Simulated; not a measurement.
# Charge states of V_N in Li₉S₃N

An N vacancy (V_N) in Li₉S₃N (Pm3̄m), in a supercell of 104 atoms, by LDA, at geometries from PBEsol. Formation energies are given with chemical potentials of the pure elements. For N this is the N-rich limit, where the defect costs the most; other conditions shift all charge states alike. Each straight piece belongs to one charge state, whose charge is the slope; dots mark the transition levels.

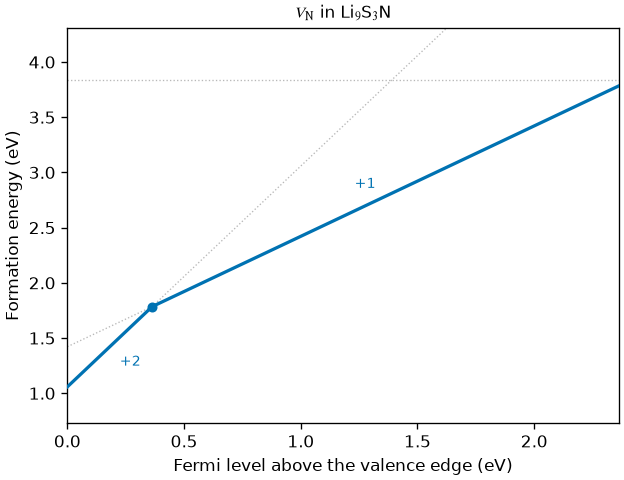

As the Fermi level rises through the gap, the lowest state goes +2 → +1. The transition level is ε(+2/+1) = 0.36 eV above the valence edge. ε(+1/0) lies less than 0.2 eV outside the gap, too little to rule it out inside.

Charge states from +3 to 0 were run. In charge state +3 carriers would sit in a band of the host, so it is left out. Charged states carry corrections for the periodic images and the potential's zero, of up to 0.55 eV. LDA gives a gap of 2.36 eV, probably less than the measured one, and it can misplace deep levels by several tenths of an eV. Whether Li₉S₃N takes this structure at room conditions isn't tested here.

Unless a measurement is named, the values are calculated.

Wall times in the study that this comes from, which may hold more runs than are used here, all on 4 threads of Intel Xeon 6975P-C (Granite Rapids), shared host:

| run | level | formula | atoms | charge | k-mesh | cutoff | wall time |
| --- | --- | --- | --- | --- | --- | --- | --- |
| SCF | LDA, spin-polarised | Li72S24N7 | 103 | 0 | 1×1×1 | 420 eV | 30 s |
| SCF | LDA | Li72S24N7 | 103 | +1 | 1×1×1 | 420 eV | 10 s |
| SCF | LDA, spin-polarised | Li72S24N7 | 103 | +2 | 1×1×1 | 420 eV | 28 s |
| SCF | LDA | Li72S24N7 | 103 | +3 | 1×1×1 | 420 eV | 11 s |
| SCF | LDA, spin-polarised | Li72S24N7 | 103 | +3 | 1×1×1 | 420 eV | 41 s |
| SCF | LDA | Li9S3N | 104 | 0 | 1×1×1 | 420 eV | 7.8 s |
| SCF and bands | LDA | Li9S3N | 13 | 0 | 5×5×5 | 420 eV | 2.3 s |
| place-levels (post-processing) | LDA | Li72S24N7 | 103 | 0 | – | – | 0.31 s |

Each time is that of one step. Some steps read the files of earlier runs, which need not all be listed here.
